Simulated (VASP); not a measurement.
# EuCo₂As₂: electron bands by spin

EuCo₂As₂, tetragonal, space group I4/mmm (No. 139); a = 4.048 Å and c = 9.985 Å. Calculated in VASP with the PBEsol+U functional (7 × 7 × 7 k-points). The cell of 5 atoms carries a moment of 8.80 μB. Zero is the Fermi level, the same for both spins.

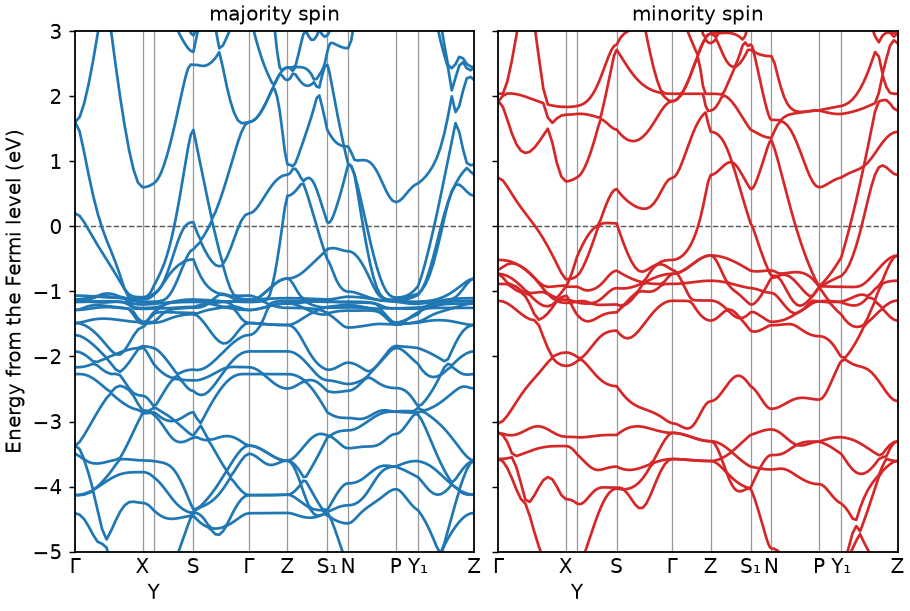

Three majority bands cross the Fermi level. Two minority bands cross the Fermi level. The bands are those of this one magnetic state; whether another order of the moments lies lower isn't tested here. Spin–orbit coupling isn't included.

Run time: 2.6 min on 8 MPI ranks of Intel Xeon Platinum 8259CL at 2.50GHz (Skylake/Cascade Lake), shared host (VASP, SCF and bands, PBEsol+U, spin-polarised, EuCo2As2, 5 atoms, k-mesh 7×7×7, cutoff 450 eV).
